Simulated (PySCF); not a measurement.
**Run report: WO3, single-point calculation**

System: WO3.
Method: RPA (PBE)/def2-SVPD, RKS, core potentials def2-svp (PySCF 2.14.0).

A bond length was changed on purpose from its optimised value.

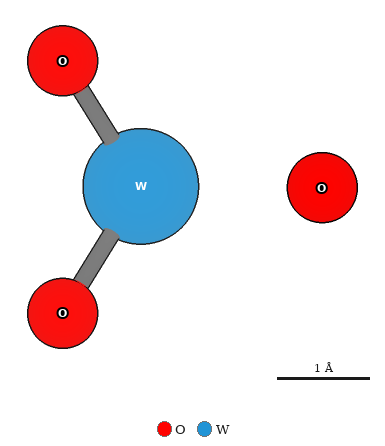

The structure (ball-and-stick view, seen at a tilt). Sticks mark near contacts.

Input file (run.py):
```python
from pyscf import gto, dft
from pyscf.gw.rpa import RPA

mol = gto.M(
    atom=[
    ('O', (-0.668958, 0.523097, 1.665617)),
    ('W', (-0.797858, -0.025803, 0.045417)),
    ('O', (1.071700, -1.143300, -0.433900)),
    ('O', (-0.843658, 1.359397, -0.965683)),
],
    basis='def2-svpd',
    ecp={'W': 'def2-svp'},
    verbose=4,
    spin=0,
    max_memory=1860,
)

myscf = dft.RKS(mol)
myscf.xc = 'pbe'
myscf.grids.level = 5
myscf.conv_tol = 1e-10
myscf.kernel()
if not myscf.converged:
    myscf = myscf.newton().run(myscf.mo_coeff, myscf.mo_occ)

rpa = RPA(myscf, frozen=3)
rpa.kernel()
e_exx = myscf.to_hf().energy_tot(myscf.make_rdm1())
e_tot = e_exx + rpa.e_corr
print(f'total energy: {e_tot:.8f} hartree')
```

Machine: 1 thread of Intel Xeon @ 2.70GHz, 189 GiB of memory available, shared host.

Run as:
```bash
OMP_NUM_THREADS=1 python run.py
```

The program's output:
```
PySCF version 2.14.0

[INPUT] num. atoms = 4
[INPUT] num. electrons = 38
[INPUT] charge = 0
[INPUT] spin (= nelec alpha-beta = 2S) = 0
[INPUT] symmetry False subgroup None
[INPUT] Mole.unit = angstrom
[INPUT] Symbol           X                Y                Z      unit          X                Y                Z       unit  Magmom
[INPUT]  1 O     -0.668958000000   0.523097000000   1.665617000000 AA   -1.264147408837   0.988510066582   3.147559958420 Bohr   0.0
[INPUT]  2 W     -0.797858000000  -0.025803000000   0.045417000000 AA   -1.507733106293  -0.048760603192   0.085825691399 Bohr   0.0
[INPUT]  3 O      1.071700000000  -1.143300000000  -0.433900000000 AA    2.025219487696  -2.160523878215  -0.819952165449 Bohr   0.0
[INPUT]  4 O     -0.843658000000   1.359397000000  -0.965683000000 AA   -1.594282562798   2.568888024555  -1.824876393148 Bohr   0.0

nuclear repulsion = 129.105407032349
number of shells = 40
number of NR pGTOs = 159
number of NR cGTOs = 104
basis = def2-svpd
ecp = {'W': 'def2-svp'}

******** <class 'pyscf.dft.rks.RKS'> ********
method = RKS
initial guess = minao
damping factor = 0
level_shift factor = 0
DIIS = <class 'pyscf.scf.diis.CDIIS'>
diis_start_cycle = 1
diis_space = 8
diis_damp = 0
SCF conv_tol = 1e-10
SCF conv_tol_grad = None
SCF max_cycles = 50
direct_scf = True
direct_scf_tol = 1e-13
XC library pyscf.dft.libxc version 7.0.0
    S. Lehtola, C. Steigemann, M. J.T. Oliveira, and M. A.L. Marques.,  SoftwareX 7, 1–5 (2018)
XC functionals = pbe
    J. P. Perdew, K. Burke, and M. Ernzerhof.,  Phys. Rev. Lett. 77, 3865 (1996)
    J. P. Perdew, K. Burke, and M. Ernzerhof.,  Phys. Rev. Lett. 78, 1396 (1997)
    J. P. Perdew, K. Burke, and M. Ernzerhof.,  Phys. Rev. Lett. 77, 3865 (1996)
    J. P. Perdew, K. Burke, and M. Ernzerhof.,  Phys. Rev. Lett. 78, 1396 (1997)
radial grids:
    Treutler-Ahlrichs [JCP 102, 346 (1995); DOI:10.1063/1.469408] (M4) radial grids

becke partition: Becke, JCP 88, 2547 (1988); DOI:10.1063/1.454033
pruning grids: <function nwchem_prune>
grids dens level: 5
symmetrized grids: False
atomic radii adjust function: <function treutler_atomic_radii_adjust>
small_rho_cutoff = 0
Set gradient conv threshold to 1e-05
Initial guess from minao.
tot grids = 180296
init E= -280.119653794651
  HOMO = -0.53591773807269  LUMO = -0.37103035599187  gap/eV = 4.48681
cycle= 1 E= -291.346462792238  delta_E= -11.2  |g|= 2.14  |ddm|= 7.28
  HOMO = -0.13849530236861  LUMO = -0.086235579627154  gap/eV = 1.42206
cycle= 2 E= -275.370600527655  delta_E=   16  |g|= 6.83  |ddm|= 9.58
  HOMO = -0.226685585546163  LUMO = -0.17395344743279  gap/eV = 1.43491
cycle= 3 E= -292.308053884153  delta_E= -16.9  |g|= 0.74  |ddm|= 8.64
  HOMO = -0.223631620043679  LUMO = -0.222236100811029  gap/eV = 0.03797
cycle= 4 E= -285.386247969251  delta_E= 6.92  |g|= 3.52  |ddm|= 3.92
  HOMO = -0.261566790011622  LUMO = -0.234084497075944  gap/eV = 0.74783
cycle= 5 E= -292.401258762987  delta_E= -7.02  |g|= 0.366  |ddm|= 3.82
  HOMO = -0.225235593097165  LUMO = -0.212143038736469  gap/eV = 0.35627
cycle= 6 E= -292.407454187443  delta_E= -0.0062  |g|= 0.33  |ddm|= 0.501
  HOMO = -0.243159371484663  LUMO = -0.225632579876207  gap/eV = 0.47693
cycle= 7 E= -292.426340292253  delta_E= -0.0189  |g|= 0.148  |ddm|= 0.334
  HOMO = -0.240280947722075  LUMO = -0.222689029292183  gap/eV = 0.47870
cycle= 8 E= -292.425995671704  delta_E= 0.000345  |g|= 0.151  |ddm|= 0.0448
  HOMO = -0.240113795425443  LUMO = -0.222679709232385  gap/eV = 0.47441
cycle= 9 E= -292.426240669064  delta_E= -0.000245  |g|= 0.147  |ddm|= 0.00492
  HOMO = -0.234754427463845  LUMO = -0.223333149797136  gap/eV = 0.31079
cycle= 10 E= -292.430735444118  delta_E= -0.00449  |g|= 0.0512  |ddm|= 0.169
  HOMO = -0.23649515860292  LUMO = -0.223346136448599  gap/eV = 0.35780
cycle= 11 E= -292.431329737006  delta_E= -0.000594  |g|= 0.00989  |ddm|= 0.0481
  HOMO = -0.236365997554822  LUMO = -0.22307496157539  gap/eV = 0.36167
cycle= 12 E= -292.431350321075  delta_E= -2.06e-05  |g|= 0.00142  |ddm|= 0.00767
  HOMO = -0.236387049023138  LUMO = -0.22312887692696  gap/eV = 0.36077
cycle= 13 E= -292.431350536766  delta_E= -2.16e-07  |g|= 0.000967  |ddm|= 0.00122
  HOMO = -0.236396040676256  LUMO = -0.223119737300752  gap/eV = 0.36127
cycle= 14 E= -292.431350768375  delta_E= -2.32e-07  |g|= 9.14e-05  |ddm|= 0.000916
  HOMO = -0.236399125951902  LUMO = -0.223119979241723  gap/eV = 0.36134
cycle= 15 E= -292.43135076936  delta_E= -9.85e-10  |g|= 6.5e-05  |ddm|= 9.07e-05
  HOMO = -0.236400903441732  LUMO = -0.223121224236449  gap/eV = 0.36136
cycle= 16 E= -292.431350769994  delta_E= -6.34e-10  |g|= 3.21e-05  |ddm|= 3.98e-05
  HOMO = -0.236401519525107  LUMO = -0.223120935595211  gap/eV = 0.36138
cycle= 17 E= -292.43135077024  delta_E= -2.46e-10  |g|= 6.72e-06  |ddm|= 3.64e-05
  HOMO = -0.236401295800434  LUMO = -0.223120856048782  gap/eV = 0.36138
cycle= 18 E= -292.431350770249  delta_E= -9.44e-12  |g|= 6.6e-07  |ddm|= 7.77e-06
  HOMO = -0.236401071447476  LUMO = -0.223120901324932  gap/eV = 0.36137
```

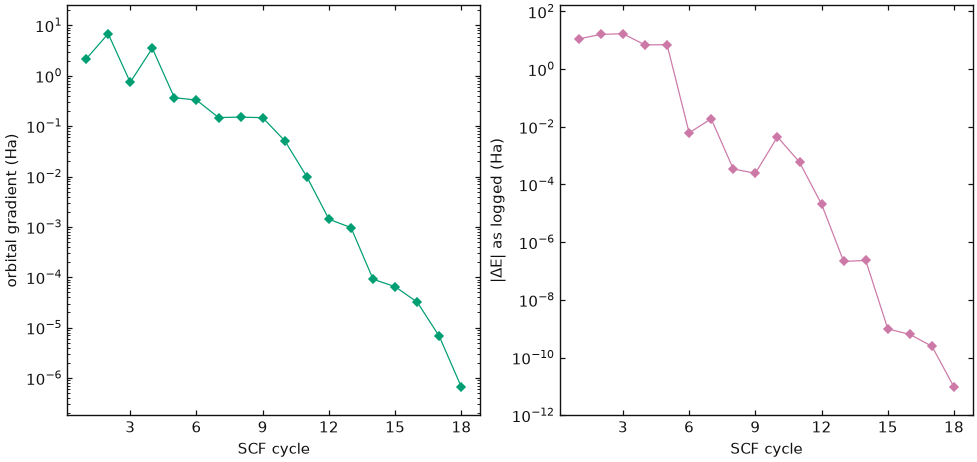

Convergence of the self-consistent field: orbital gradient and size of the energy change against the SCF cycle. The residual falls unevenly and jumps up by a factor of two or more 2 times on the way down.

```
Extra cycle  E= -292.431350770229  delta_E= 1.96e-11  |g|= 9.02e-06  |ddm|= 8.76e-06
converged SCF energy = -292.431350770229
ETB for O: l = 0, exps = 0.1531449065 * 2^n , n = 0..14
ETB for O: l = 1, exps = 0.1453777641863288 * 2^n , n = 0..11
ETB for O: l = 2, exps = 0.1380045527 * 2^n , n = 0..9
ETB for O: l = 3, exps = 0.22284439723103364 * 2^n , n = 0..5
ETB for O: l = 4, exps = 0.35984048646 * 2^n , n = 0..2
ETB for W: l = 0, exps = 0.083600948146 * 2^n , n = 0..8
ETB for W: l = 1, exps = 0.082086761542697 * 2^n , n = 0..7
ETB for W: l = 2, exps = 0.0806 * 2^n , n = 0..7
ETB for W: l = 3, exps = 0.12838682904002263 * 2^n , n = 0..6
ETB for W: l = 4, exps = 0.20450592892 * 2^n , n = 0..5
ETB for W: l = 5, exps = 0.4203439454402806 * 2^n , n = 0..2
ETB for W: l = 6, exps = 0.86398 * 2^n , n = 0..0

WARN: Even tempered Gaussians are generated as DF auxbasis for  W

******** <class 'pyscf.gw.rpa.RPA'> ********
method = RPA
nocc = 16  nmo = 101
frozen orbitals = 3
mem_avail = 1588.09  mem_blk = 0.09  auxlen = 414

******** <class 'pyscf.df.df.DF'> ********
auxbasis = auxmol.basis = {'O': 'def2-svpd-ri', 'W': [[0, [np.float64(21.401842725376), 1]], [0, [np.float64(10.700921362688), 1]], [0, [np.float64(5.350460681344), 1]], [0, [np.float64(2.675230340672), 1]], [0, [np.float64(1.337615170336), 1]], [0, [np.float64(0.668807585168), 1]], [0, [np.float64(0.334403792584), 1]], [0, [np.float64(0.167201896292), 1]], [0, [np.float64(0.083600948146), 1]], [1, [np.float64(10.507105477465217), 1]], [1, [np.float64(5.253552738732608), 1]], [1, [np.float64(2.626776369366304), 1]], [1, [np.float64(1.313388184683152), 1]], [1, [np.float64(0.656694092341576), 1]], [1, [np.float64(0.328347046170788), 1]], [1, [np.float64(0.164173523085394), 1]], [1, [np.float64(0.082086761542697), 1]], [2, [np.float64(10.3168), 1]], [2, [np.float64(5.1584), 1]], [2, [np.float64(2.5792), 1]], [2, [np.float64(1.2896), 1]], [2, [np.float64(0.6448), 1]], [2, [np.float64(0.3224), 1]], [2, [np.float64(0.1612), 1]], [2, [np.float64(0.0806), 1]], [3, [np.float64(8.216757058561448), 1]], [3, [np.float64(4.108378529280724), 1]], [3, [np.float64(2.054189264640362), 1]], [3, [np.float64(1.027094632320181), 1]], [3, [np.float64(0.5135473161600905), 1]], [3, [np.float64(0.25677365808004526), 1]], [3, [np.float64(0.12838682904002263), 1]], [4, [np.float64(6.54418972544), 1]], [4, [np.float64(3.27209486272), 1]], [4, [np.float64(1.63604743136), 1]], [4, [np.float64(0.81802371568), 1]], [4, [np.float64(0.40901185784), 1]], [4, [np.float64(0.20450592892), 1]], [5, [np.float64(1.6813757817611223), 1]], [5, [np.float64(0.8406878908805612), 1]], [5, [np.float64(0.4203439454402806), 1]], [6, [np.float64(0.86398), 1]]]}
Lowest orbital energy difference:  1.3280e-02
E(RPA) = -292.005566261317  E_corr = -1.44013214368924  E_hf = -290.565434117627
total energy: -291.99902827 hartree
```

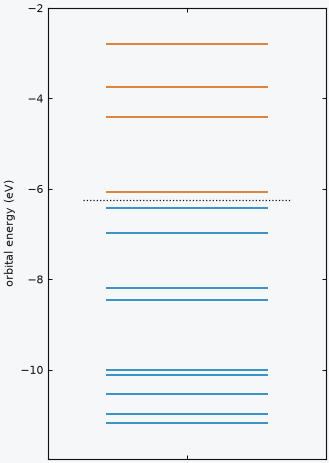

Orbital energies near the frontier (SCF reference); the dotted line parts filled from empty levels, and levels within 0.02 eV of each other stand side by side. Highest filled −6.43 eV, lowest empty −6.07 eV, 0.36 eV apart.

Summary:

| quantity | value |
| --- | --- |
| outcome | converged |
| total energy | −291.999028 hartree |
| SCF energy | −292.431351 hartree |
| correlation energy | −1.440132 hartree |
| basis functions | 104 |
| HOMO of the SCF reference | −6.43 eV |
| LUMO of the SCF reference | −6.07 eV |
| wall time | 30 s |
| peak memory | 0.53 GiB |
